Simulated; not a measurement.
# BiSe (Fm-3m): following an unstable mode

Which phase does BiSe (Fm-3m) fall into along its unstable mode, and how much energy does it gain?

Program: an electronic-structure code. Level of theory: DFT PBEsol, scalar-relativistic, plane waves, PAW; PAW set soft_1. Results are calculated unless marked as measured.

### 1. The structure

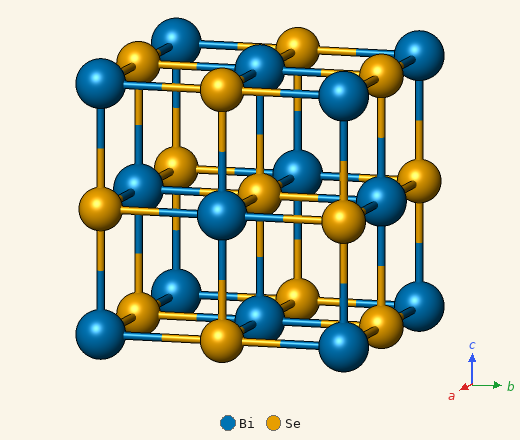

The cell as given, slightly off an axis (bismuth blue, selenium orange). This picture shows the conventional cell, with its axes. Some periodic images of atoms are drawn too.

### 2. Phonons on a q mesh

The cell comes from relaxations at this level that are not shown. Stability and thermal properties need the whole zone. Linear response on a 4×4×4 q mesh gives force constants as far as a supercell of that size would.

File input.yaml:

```yaml
crystal:
  lattice:
    - [0.0, 3.0302887857, 3.0302887857]
    - [3.0302887857, 0.0, 3.0302887857]
    - [3.0302887857, 3.0302887857, 0.0]
  atoms:
    - { symbol: Bi, position: [0.0, 0.0, 0.0] }
    - { symbol: Se, position: [0.5, 0.5, 0.5] }
kpoints:
  mp_grid: { grid: [12, 12, 12] }
hamiltonian:
  xc: pbesol
  pseudopotentials: { kind: paw, paw: { folder: soft_1 }, xc_functional: pbe }
scf:
  occupations: { method: methfessel_paxton, width: 0.2 }
output:
  eigenvalues: true
phonons:
  method: dfpt
  qmesh: [4, 4, 4]
  temperatures: { t_max: 1000, t_step: 50 }
  qpath:
    path:
      - [[0.0, 0.0, 0.0], [0.5, 0.0, 0.5], [0.625, 0.25, 0.625]]
      - [[0.375, 0.375, 0.75], [0.0, 0.0, 0.0], [0.5, 0.5, 0.5], [0.5, 0.25, 0.75], [0.5, 0.0, 0.5]]
    npoints: 10
```

Run with:

```console
> dft run input.yaml --threads 4 --pin off --max-ram 10240MiB --backend cpu --events-out ev --progress --plain --runs-dir out
```

Numbers of over 12 decimals in the logs are rounded to 6 here.

Output:

```text
Engine: dft, aarch64-unknown-linux-gnu
Pseudopotentials: kind: paw
Pseudopotential: Bi, paw, valence charge 15, recommended cutoff 420 eV (normal), soft_1/Bi.paw
Pseudopotential: Se, paw, valence charge 16, recommended cutoff 420 eV (normal), soft_1/Se.paw
Functional definition: PBEsol
  exchange = pbesol_x
  correlation = pbesol_c
Crystal: 2 atoms, lattice volume = 55.652 Å³
Basis set: ecut = 420 eV, 1067 PW (Γ), exchange–correlation on 60×60×60 points (8 copies of the dense FFT grid, shifted against one another)
Bands: 20, of which v1, the nominal top of the filled ones, is band 16 counted from 1 (15 counted from 0)
Symmetry: 48 space group operations
k-points: 72 of 1728
Non-local potential: Bi, projectors of the file, l = 0: 2, l = 1: 2, l = 2: 2, l = 3: 1
Non-local potential: Se, projectors of the file, l = 0: 2, l = 1: 2, l = 2: 3, l = 3: 1
PAW form: soft (Blöchl's): semilocal exchange-correlation on the pseudo side does not see the compensation charge
PAW frozen core: Bi, regenerated for the run's functional, and the local potential with it (the file was generated under x = pbe(κ = 0.804, μ = 0.219515), c = pbe(β = 0.066725))
PAW frozen core: Se, regenerated for the run's functional, and the local potential with it (the file was generated under x = pbe(κ = 0.804, μ = 0.219515), c = pbe(β = 0.066725))
PAW one-centre angular grid: Bi, 590 points (default); XC on 64 Gauss nodes
PAW one-centre angular grid: Se, 590 points (default); XC on 64 Gauss nodes
Initial density: superposition of atomic densities (chi_scale 0.1, normalization cell, long waves kept (reshape's long-wave potential 0.00 eV rms))
Initial wavefunctions: pseudopotential atomic-orbital guess
Functional: x = pbesol(κ = 0.804, μ = 0.123457), c = pbesol(β = 0.046)
SCF iter   1: F=—  HF=-17669.204036 eV  |F-HF|=—  |Δ(HF+E_count)|=         —  Δρ=2.42e-2  dr2=4.57e-1  ethr=3.10e-3  ⟨swp⟩=5.7  Hψ=6682  notcnv=0
preconditioner: auto → Kerker (q_TF=auto, 2.475 Å⁻¹)  [metal: Δε(μ)=0.026 eV  Ē_g=10.418 eV  σ=0.200 eV  W_gap=0.11  n_scr=14 (ndim 8)  ℏωp=16.5 eV  f_vac=0.000  D(μ)=1.15/eV (n_scr^D=8)]
SCF iter   2: F=—  HF=-17669.082461 eV  |F-HF|=—  |Δ(HF+E_count)|=   1.22e-1  S|Δr|=    0.00e0  Δρ=1.28e-2  dr2=9.74e-2  ethr=1.48e-3  ⟨swp⟩=2.0  Hψ=2286  notcnv=0  defer=24
SCF iter   3: F=—  HF=-17669.048693 eV  |F-HF|=—  |Δ(HF+E_count)|=   3.38e-2  S|Δr|=    0.00e0  Δρ=3.55e-3  dr2=4.95e-3  ethr=3.14e-4  ⟨swp⟩=2.1  Hψ=2836  notcnv=0  defer=24
SCF iter   4: F=—  HF=-17669.047193 eV  |F-HF|=—  |Δ(HF+E_count)|=   1.50e-3  S|Δr|=    0.00e0  Δρ=1.22e-3  dr2=1.04e-3  ethr=1.60e-5  ⟨swp⟩=2.0  Hψ=2654  notcnv=0  defer=24
SCF iter   5: F=—  HF=-17669.047165 eV  |F-HF|=—  |Δ(HF+E_count)|=   2.80e-5  S|Δr|=    0.00e0  Δρ=3.60e-4  dr2=9.65e-5  ethr=3.34e-6  ⟨swp⟩=2.6  Hψ=2451  notcnv=0  defer=24
SCF iter   6: F=—  HF=-17669.047174 eV  |F-HF|=—  |Δ(HF+E_count)|=   8.45e-6  S|Δr|=    0.00e0  Δρ=1.19e-4  dr2=1.28e-5  ethr=3.11e-7  ⟨swp⟩=2.1  Hψ=2539  notcnv=0  defer=24
SCF iter   7: F=—  HF=-17669.047179 eV  |F-HF|=—  |Δ(HF+E_count)|=   5.33e-6  S|Δr|=    0.00e0  Δρ=3.04e-5  dr2=6.34e-7  ethr=4.13e-8  ⟨swp⟩=2.7  Hψ=2358  notcnv=0  defer=24
SCF iter   8: F=—  HF=-17669.047173 eV  |F-HF|=—  |Δ(HF+E_count)|=   5.90e-6  S|Δr|=    0.00e0  Δρ=3.95e-6  dr2=1.14e-8  ethr=2.04e-9  ⟨swp⟩=2.0  Hψ=1796  notcnv=0  defer=24
SCF iter   9: F=—  HF=-17669.047173 eV  |F-HF|=—  |Δ(HF+E_count)|=  1.13e-10  S|Δr|=    0.00e0  Δρ=5.88e-7  dr2=1.54e-10  ethr=3.68e-11  ⟨swp⟩=2.0  Hψ=2557  notcnv=0  defer=24
SCF iter  10: F=-17669.047173 eV  HF=-17669.047173 eV  |F-HF|=7.28e-12  |Δ(HF+E_count)|=  6.91e-11  S|Δr|=    0.00e0  Δρ=7.57e-8  dr2=2.36e-12  ethr=1.00e-12  ⟨swp⟩=5.9  Hψ=7590  notcnv=0
SCF 1 converged in 10 iterations: F = -17669.047173 eV  dr2 = 2.36e-12
  greatest PAW one-centre occupation: 1.000 electrons in one spin orbital (limit 2), on the Se atom at site 1 (counted from 0), in its partial waves of l = 2
phonons: the bands overlap, so this run is a metal and interpolates without the dipole-dipole term. If the crystal is really an insulator or semiconductor, its LO-TO splitting is missing
NSCF: frozen V_eff on 72 k-points
WARN: eigensolver did not converge in 11 slots of this pass, the one above among them; of largest residual over every band (k=40): 1 band(s) unlocked (lowest unlocked band 19, counted from 0; max residual 2.79e-3 eV among the unlocked bands, 2.79e-3 eV over every band); of lowest unlocked band (k=27): band 19
NSCF: frozen V_eff on 163 k-points
DFPT response loops at q = (0, 0, 0) (fractional): preconditioner auto → Kerker (q_TF=auto, 2.475 Å⁻¹) (partly filled bands, converged f_vac=0.003); β = 1.00, the filter's whole step (`scf.mixing.beta` (0.50) is not read by the response loops under this deck's `scf.mixing.preconditioner`; to damp them name `kerker` or `kerker_dos`, under which they read `scf.mixing.beta`, and type it under 1.00, their step now; both keys bind the ground state too); Broyden in place of MSR1
NSCF: frozen V_eff on 1872 k-points
DFPT response loops at q = (0, 0, 0.25) (fractional): mixed as the last ones told, above
NSCF: frozen V_eff on 952 k-points
DFPT response loops at q = (0, 0, -0.5) (fractional): mixed as the last ones told, above
NSCF: frozen V_eff on 1020 k-points
DFPT response loops at q = (0, 0.25, 0.25) (fractional): mixed as the last ones told, above
NSCF: frozen V_eff on 3456 k-points
DFPT response loops at q = (0, 0.25, -0.5) (fractional): mixed as the last ones told, above
NSCF: frozen V_eff on 1872 k-points
DFPT response loops at q = (0, 0.25, -0.25) (fractional): mixed as the last ones told, above
NSCF: frozen V_eff on 560 k-points
DFPT response loops at q = (0, -0.5, -0.5) (fractional): mixed as the last ones told, above
NSCF: frozen V_eff on 1020 k-points
DFPT response loops at q = (0.25, -0.5, -0.25) (fractional): mixed as the last ones told, above
SCF converged after 10 iterations
Stability not checked: this state was not tested for a lower state beside it, because cold or Methfessel-Paxton smearing, or corrected tetrahedra, fill the levels in a way that the test cannot read (fill_not_monotonic; see scf.lower_state_search)
Free energy (F): -17669.047173 eV
Harris-Foulkes:  -17669.047173 eV  (|F-HF|=7.28e-12)
Internal energy: -17669.048600 eV  (E = F + TS)
E sigma→0 (E₀):  -17669.047530 eV
Entropy (-TS):   0.001427 eV (0.713 meV/atom)
Fermi energy:    10.389057 eV
--- Per-component energies (eV) ---
  E_band       = -467.083131
  E_kinetic    = 362.934736
  E_local      = -3857.159228  (includes V_loc(G=0)·N_el)
  E_nonlocal   = 58.510143
  E_hartree    = 1836.834920
  E_xc         = -235.385093
  E_vxc        = -221.640835  (∫ρ·V_xc dr)
  E_paw        = -12594.618942  (= ΣΔE_a)
  E_vpaw       = -483.397628  (= ΣTr[D̂ρ^β])
  E_aug_tail   = -0.000101  (compensation charges beyond the density's cutoff)
  E_ewald      = -3241.263282
  E_core_change = 1.098246  (= ΣΔE_core)
  E_smearing   = 0.001427  (= −TS)
  E_closure    = -0.000000  (closes the sum)
  Σ components = -17669.047173   (vs F -17669.047173, Δ=0.00e0)
--- Band table (eV; the first three rows and the last of 72) ---
  k-point 0: bands = [... 12 lower, 7.3056, 7.3056, 7.3056, 13.0267, 13.0267, 13.0267, 15.6152, 15.6152]
  k-point 1: bands = [... 12 lower, 7.3251, 7.3251, 7.3886, 12.5721, 12.7300, 12.7300, 15.4751, 15.7667]
  k-point 2: bands = [... 12 lower, 7.3853, 7.3853, 7.5980, 11.6770, 12.0656, 12.0656, 15.3828, 16.1858]
  k-point 71: bands = [... 12 lower, 4.7424, 4.7424, 8.3262, 10.2556, 14.0367, 14.0367, 16.4399, 16.4399]
--- Phonons (Γ-DFPT): 2 representative perturbations + reference (Σ response iterations 6) ---
  ASR residual: 4.951e-5 → 0.000e0 eV/Å²; symmetrization residual: 1.410e-5 eV/Å²
  ASR residual per site (eV/Å²): 3.60e-5 4.95e-5
  Γ frequencies (cm⁻¹): 0.00 0.00 0.00 107.48 107.48 107.48
--- Phonons (arbitrary-q DFPT): 8 irreducible q on the 4×4×4 mesh ---
  q = [0.0000, 0.0000, 0.0000] (star 1, of the zone-centre solve; hermiticity 1.16e-5, symmetrization 6.93e-12): -0.00 -0.00 0.00 107.48 107.48 107.48
  q = [0.0000, 0.0000, 0.2500] (star 8, 2 solved perturbations on 936 of 1728 k-point pairs; hermiticity 1.78e-5, symmetrization 1.40e-11): 44.27 44.27 58.27 84.93 84.93 106.30
  q = [0.0000, 0.0000, -0.5000] (star 4, 2 solved perturbations on 476 of 1728 k-point pairs; hermiticity 3.33e-13, symmetrization 4.32e-12): 64.28 64.28 93.03 116.37 116.37 133.69
  q = [0.0000, 0.2500, 0.2500] (star 6, 4 solved perturbations in 1608 linear systems a pass and spin channel, the states on 510 of 1728 k-point pairs; hermiticity 1.10e-5, symmetrization 6.81e-13): -15.99 -15.99 77.44 86.27 86.27 123.97
  q = [0.0000, 0.2500, -0.5000] (star 24, 4 solved perturbations in 5328 linear systems a pass and spin channel, the states on 1728 of 1728 k-point pairs; hermiticity 2.05e-5, symmetrization 4.08e-12): 51.20 55.57 67.72 89.98 93.15 103.01
  q = [0.0000, 0.2500, -0.2500] (star 12, 4 solved perturbations in 2892 linear systems a pass and spin channel, the states on 936 of 1728 k-point pairs; hermiticity 9.24e-6, symmetrization 3.76e-13): -35.16 65.06 68.72 86.25 115.21 127.92
  q = [0.0000, -0.5000, -0.5000] (star 3, 4 solved perturbations in 886 linear systems a pass and spin channel, the states on 280 of 1728 k-point pairs; hermiticity 1.42e-5, symmetrization 2.39e-12): -43.63 -43.63 28.39 65.41 65.41 74.06
  q = [0.2500, -0.5000, -0.2500] (star 6, 4 solved perturbations in 1544 linear systems a pass and spin channel, the states on 510 of 1728 k-point pairs; hermiticity 4.53e-6, symmetrization 2.92e-12): -14.95 -14.95 70.04 70.04 77.29 118.76
  sum rule: each row above includes the acoustic sum rule's correction from the zone centre's row sums; it moved no ω² by more than (0.41 cm⁻¹)²
  mesh force constants: q→R imaginary residual 2.26e-18; ASR residual 4.951e-5 → 0.000e0 eV/Å²; symmetrization residual 4.441e-15 eV/Å²
  interpolated dispersion: 62 rows × 6 modes
  density of states and harmonic sums: on the 20×20×20 q-mesh, interpolated from the force constants of a 4×4×4 supercell (no non-analytic term)
  largest difference from the sums on the solved wave vectors: F 9.34e-2 eV, S 1.16e-4 and C_V 2.42e-5 eV/K
  zero-point energy: 0.026807 eV/cell   skipped modes (ω ≤ 0): 139, of them read as no rigid motion or as one in doubt: 136 (4.373e-1 modes/cell left out, lowest -43.63 cm⁻¹)   left out of the sums: 7.29e-2 of the cell's modes: C_V's classical limit lies that fraction below 3 k_B per atom; for a crystal, a wire or a layer, F and S can be off by more, and a phonons.interpolated_qmesh denser along its periods is the remedy for the sampling
```

Wall time 5.8 min (4 threads of Arm Neoverse V2, shared host); peak memory 4.2 GiB; 22 min of CPU time.

Numbers from this step:

```
volume per atom                                         : 27.83 Å³
gap on the k-mesh                                       : 0 eV
sum-rule residual before enforcement                    : 4.95e-5 eV/Å²
lowest frequency on the path                            : -43.63 cm⁻¹
point group                                             : m-3m
highest frequency on the path or at a solved wavevector : 133.7 cm⁻¹
highest optical mode at the zone centre (no LO-TO term) : 107.5 cm⁻¹
lowest optical zone-centre mode                         : 107.5 cm⁻¹
lowest mode on the q mesh (acoustic modes at Γ apart)   : -43.63 cm⁻¹
```

Frequencies (cm⁻¹) solved at each irreducible wavevector; negative means imaginary. Frequencies by wavevector, by row:

```
q in reciprocal lattice units  star  mode 1  mode 2  mode 3  mode 4  mode 5  mode 6
                        0 0 0     1       0       0       0   107.5   107.5   107.5
                     0 0 0.25     8    44.3    44.3    58.3    84.9    84.9   106.3
                     0 0 -0.5     4    64.3    64.3      93   116.4   116.4   133.7
                  0 0.25 0.25     6     -16     -16    77.4    86.3    86.3     124
                  0 0.25 -0.5    24    51.2    55.6    67.7      90    93.2     103
                 0 0.25 -0.25    12   -35.2    65.1    68.7    86.2   115.2   127.9
                  0 -0.5 -0.5     3   -43.6   -43.6    28.4    65.4    65.4    74.1
              0.25 -0.5 -0.25     6   -14.9   -14.9      70      70    77.3   118.8
```

Interpolated from a 4×4×4 q mesh. The phonon branches at the labelled points (cm⁻¹):

```
    point  branch 1  branch 2  branch 3  branch 4  branch 5  branch 6
        Γ         0         0         0       108       108       108
        X       -44       -44        28        65        65        74
        U       -13        56        66        72        82        94
jump to K       -13        56        66        72        82        94
        Γ         0         0         0       108       108       108
        L        64        64        93       116       116       134
        W       -15       -15        70        70        77       119
        X       -44       -44        28        65        65        74
```

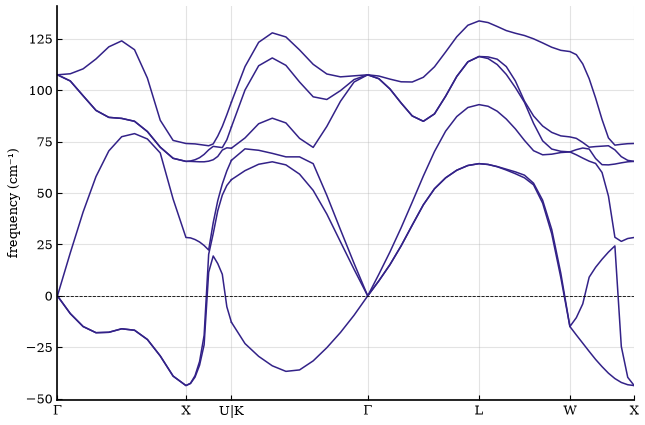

Phonon branches along the path.

Symmetry leaves 8 wavevectors to solve. The lowest mode among them, the acoustic zeros apart, lies at q = (0, -0.5, -0.5) and is imaginary, 43.6i cm⁻¹, so the energy falls along it.

### 3. The mode frozen in, largest atomic shift 0 Å

The mode followed lies at q = (0, 0.25, -0.25) with frequency 35.2i cm⁻¹, one of the unstable modes though not the softest. At small amplitude the distorted cell has space group no. 62 by a symmetry search on the positions. The undistorted cell that holds it gives the zero of energy on the same k mesh.

System of this step: BiSe. The structure is cubic, space group Fm-3m (No. 225). Conventional cell: a = 6.061 Å, b = 6.061 Å, c = 6.061 Å, α = 90.00°, β = 90.00°, γ = 90.00°. Nearest to Bi lie 6 Se at 3.03 Å. Nearest to Se lie 6 Bi at 3.03 Å. Farther neighbours and most contacts between anions are not listed.

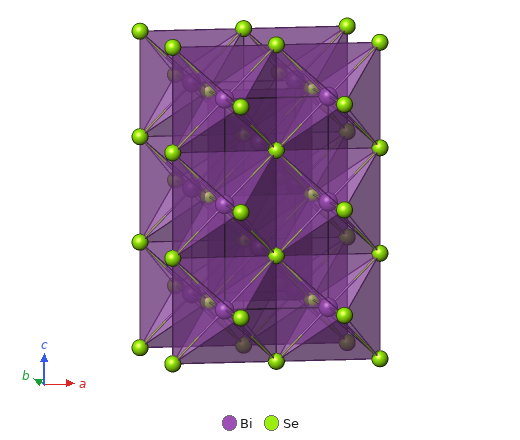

The cell of this step (bismuth purple, selenium green). Some periodic images of atoms are drawn too.

input.yaml, the sections that differ from step 2:

```yaml
crystal:
  lattice:
    - [0.0, 3.0302887857, 3.0302887857]
    - [-6.0605775713, 0.0, 0.0]
    - [0.0, -6.0605775713, 6.0605775713]
  atoms:
    - { symbol: Bi, position: [0.0, 1.0, 1.0] }
    - { symbol: Bi, position: [0.0, 0.0, 0.5] }
    - { symbol: Bi, position: [0.5, 0.5, 0.25] }
    - { symbol: Bi, position: [0.5, 0.5, 0.75] }
    - { symbol: Se, position: [0.0, 0.5, 0.0] }
    - { symbol: Se, position: [0.0, 0.5, 0.5] }
    - { symbol: Se, position: [0.5, 0.0, 0.25] }
    - { symbol: Se, position: [0.5, 0.0, 0.75] }
kpoints:
  mp_grid: { grid: [8, 6, 4] }
output:
  forces: true
  stress: true
  eigenvalues: true
# hamiltonian, scf: as in step 2
# phonons: removed
```

Output:

```text
[...]
Crystal: 8 atoms, lattice volume = 222.609 Å³
Basis set: ecut = 420 eV, 4367 PW (Γ), exchange–correlation on 60×90×120 points (8 copies of the dense FFT grid, shifted against one another)
Bands: 75, of which v1, the nominal top of the filled ones, is band 62 counted from 1 (61 counted from 0)
Symmetry: 32 space group operations
[...]
k-points: 60 of 192
[...]
k-point 0: bands = [... 58 lower, 8.0132, 8.0132, 10.0971, 10.0971, 10.5421, 10.5421, 12.7484, 13.0257, ... 9 higher]
  k-point 1: bands = [... 58 lower, 7.9455, 8.5385, 9.7767, 10.4428, 11.1133, 11.4134, 12.2248, 12.4199, ... 9 higher]
  k-point 2: bands = [... 58 lower, 8.0310, 8.0310, 10.8536, 10.8536, 11.2882, 11.2882, 12.2453, 12.2453, ... 9 higher]
  k-point 59: bands = [... 58 lower, 8.2332, 8.2332, 9.8966, 9.8966, 9.8966, 9.8966, 12.2151, 12.2151, ... 9 higher]
[key lines of the parts left out:]
SCF converged after 8 iterations
Free energy (F): -70676.156952 eV
Fermi energy:    10.388871 eV
P = ⅓ Tr σ = 0.0959 GPa (0.959 kbar)
```

Wall time 11 s (4 threads); peak memory 1.1 GiB; 44 s of CPU time.

Numbers from this step:

```
pressure                         : 0.09587 GPa
energy from the undistorted cell : 0 meV/atom
```

The run ends at a pressure of 0.10 GPa.

### 4. The mode frozen in, largest atomic shift 0.14 Å

The atoms are moved along the unstable eigenvector, the largest shift by 0.14 Å, with the cell fixed.

input.yaml, the sections that differ from step 3:

```yaml
crystal:
  lattice:
    - [0.0, 3.0302887857, 3.0302887857]
    - [-6.0605775713, 0.0, 0.0]
    - [0.0, -6.0605775713, 6.0605775713]
  atoms:
    - { symbol: Bi, position: [0.0, 0.9923280935, 1.0] }
    - { symbol: Bi, position: [0.0, 0.0076719065, 0.5] }
    - { symbol: Bi, position: [0.5, 0.5076719065, 0.25] }
    - { symbol: Bi, position: [0.5, 0.4923280935, 0.75] }
    - { symbol: Se, position: [0.0, 0.4768998914, 0.0] }
    - { symbol: Se, position: [0.0, 0.5231001086, 0.5] }
    - { symbol: Se, position: [0.5, 0.0231001086, 0.25] }
    - { symbol: Se, position: [0.5, -0.0231001086, 0.75] }
# kpoints, hamiltonian, scf, output: as in step 3
```

Output:

```text
[...]
Crystal: 8 atoms, lattice volume = 222.609 Å³
Basis set: ecut = 420 eV, 4367 PW (Γ), exchange–correlation on 60×90×120 points (8 copies of the dense FFT grid, shifted against one another)
Bands: 75, of which v1, the nominal top of the filled ones, is band 62 counted from 1 (61 counted from 0)
Symmetry: 8 space group operations
[...]
k-points: 60 of 192
[...]
k-point 0: bands = [... 58 lower, 7.9936, 8.0443, 10.1044, 10.1380, 10.5456, 10.5695, 12.7503, 12.9315, ... 9 higher]
  k-point 1: bands = [... 58 lower, 7.9560, 8.5369, 9.7965, 10.4479, 11.1176, 11.4206, 12.1741, 12.3889, ... 9 higher]
  k-point 2: bands = [... 58 lower, 8.0690, 8.0690, 10.8359, 10.8359, 11.2747, 11.2747, 12.2093, 12.2093, ... 9 higher]
  k-point 59: bands = [... 58 lower, 8.1993, 8.1993, 9.9423, 9.9423, 9.9423, 9.9423, 12.1344, 12.1344, ... 9 higher]
[key lines of the parts left out:]
SCF converged after 9 iterations
Free energy (F): -70676.164722 eV
Fermi energy:    10.390545 eV
P = ⅓ Tr σ = 0.1442 GPa (1.442 kbar)
```

Run time: 12 s. Hardware: 4 threads; peak memory 1.1 GiB; 46 s of CPU time.

Numbers from this step:

| Quantity | Value |
| --- | --- |
| pressure | 0.1442 GPa |
| energy from the undistorted cell | -0.883 meV/atom |

The energy, extrapolated to zero smearing, is -0.88 meV/atom against the undistorted cell.

The run ends at a pressure of 0.14 GPa, with forces up to 0.078 eV/Å.

[end of part 1 of 3]

[Logs are printed without paths, hosts, clocks, repeated set-up lines and the standing remarks that a program may print on its own settings, such as how far it seeks lower states.]

[Hosts, paths, dates, database ids (printed as entryN), source tags and the programs' standing remarks are cut or masked in the printed files.]
